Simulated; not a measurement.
# MgF₂: X-ray emission and the states behind it

Sellaite (MgF₂), tetragonal, space group P4₂/mnm (No. 136), a = 4.625 Å and c = 3.052 Å. Calculated with the LDA functional (a plane-wave cutoff of 420 eV and 6 × 6 × 8 k-points); the density of states was taken on 10 × 10 × 14 k-points. Each emission line was made from the density of states around the emitting atom, broadened by 0.5 eV (Gaussian, full width), by the core hole's lifetime and by 0.08 eV more for each eV of depth, for the lifetime of the hole that is left in the band, without transition matrix elements; energies count from the valence-band top, not from the core level.

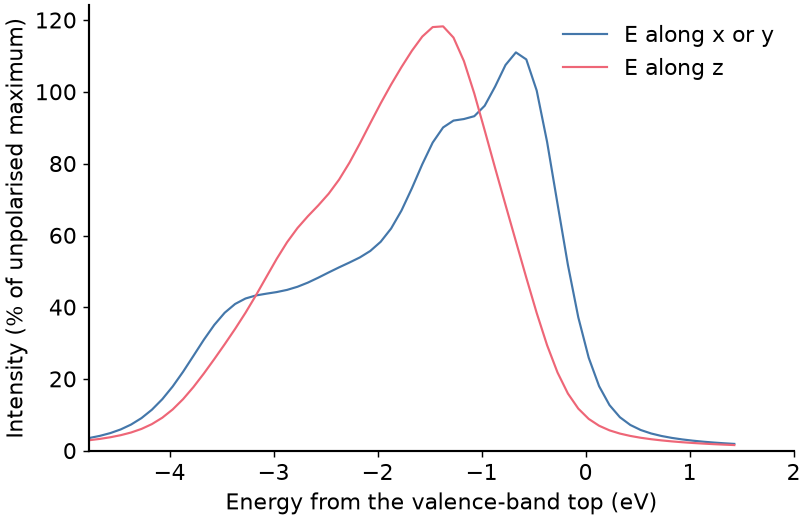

Peaks of over 60 % of a curve's maximum lie at −0.7 eV with E along x or y; −1.4 eV with E along z. The F K line shows p states of F, and light polarised along an axis picks the p orbitals that point along it. The difference between the curves is the anisotropy of these orbitals in the crystal.

Cost of the run (SCF, bands and DOS, LDA, MgF2, 6 atoms, k-mesh 6×6×8, cutoff 420 eV, dense mesh 10×10×14): 5.5 s of wall time on 2 threads of AMD EPYC 9R45 (Zen 5), shared host.
